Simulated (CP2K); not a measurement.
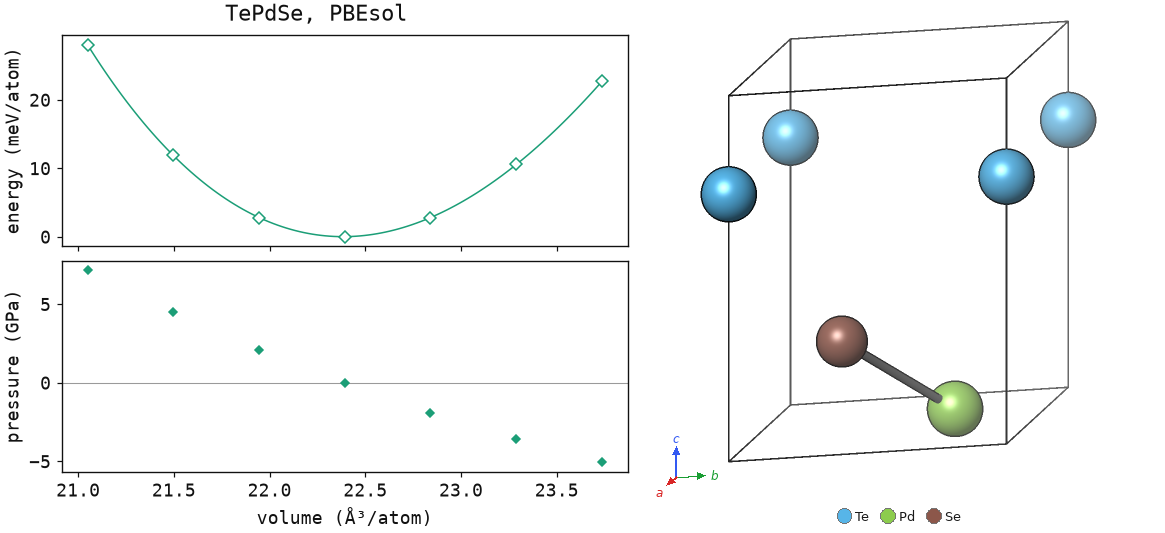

Plotted: energy and pressure against volume for TePdSe, space group P3m1 (No. 156). The conventional cell is drawn beside the plot.

Cell as given: a = 3.927 Å, b = 3.927 Å, c = 5.029 Å, α = 90.00°, β = 90.00°, γ = 120.00°; 3 atoms.

Method: DFT in Gaussian orbitals with a plane-wave density, no spin polarisation; energies at scaled volumes of the given cell, shape and fractions fixed, counted from the fit's minimum, third-order Birch-Murnaghan fit (CP2K 2026.2). Level: PBEsol.

k mesh 8×8×5; occupations Fermi–Dirac; smearing width 0.05 eV; potentials GTH PBE with UZH TZVP basis; density cutoff 6803 eV; program settings ngrids 5, basis sets Te TZVP-MOLOPT-PBE-GTH-q6, basis sets Pd TZVP-MOLOPT-PBE-GTH-q18, basis sets Se TZVP-MOLOPT-PBE-GTH-q6, cutoff ry 500 Ry.

Question: Give the fitted equation-of-state parameters.

Answer: A third-order Birch–Murnaghan fit gives V0 = 22.38 Å³/atom, B0 = 99.9 GPa and B′ = 4.9.

Question: Read off the course of the pressure.

Answer: It falls from 7.14 GPa at volume 21.05 Å³/atom to −5.07 GPa at 23.74 Å³/atom, and changes sign near 22.38 Å³/atom.

Caveats: shape and atomic fractions are frozen while scaling, which makes layered, chain and framework solids too stiff.

The PBEsol equation of state behind this (3 atoms in its input) took 3.5 min on one thread of Arm Neoverse V2. The host was shared, so the time is rough.
